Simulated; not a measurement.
# Where the states of ZrS₂ lie

ZrS₂ in the trigonal space group P3̄m1, with a = 3.630 Å and c = 5.850 Å. Calculated with the LDA functional (a plane-wave cutoff of 420 eV and 12 × 12 × 6 k-points); the density of states was taken on 12 × 12 × 8 k-points. The curves are smoothed (Gaussian, σ = 0.1 eV). Zero is the top of the valence band.

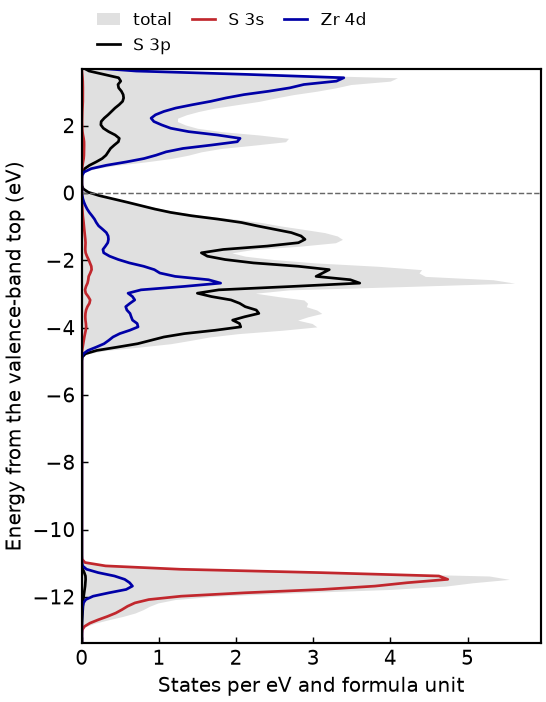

## Read from the plot

1. What are the lowest empty states made of?
2. How wide is the gap?
3. Which shell makes up most of the top of the valence band?
4. Where in the plot is the highest peak of filled states, and what makes it?

## Answers

1. Mainly Zr 4d (75 %) with S 3p (20 %), counted over 1.5 eV from the edge.
2. About 0.7 eV.
3. Mainly S 3p (90 %), counted over the uppermost 1 eV.
4. Near −2.7 eV; mainly S 3p (65 %) with Zr 4d (31 %).

LDA as a rule gives too small a gap.

Measured cost: 3.5 s on 4 threads of Intel Xeon Platinum 8488C (Sapphire Rapids), shared host (SCF, fields at the nuclei and DOS, LDA, ZrS2, 3 atoms, k-mesh 12×12×6, cutoff 420 eV, dense mesh 12×12×8).
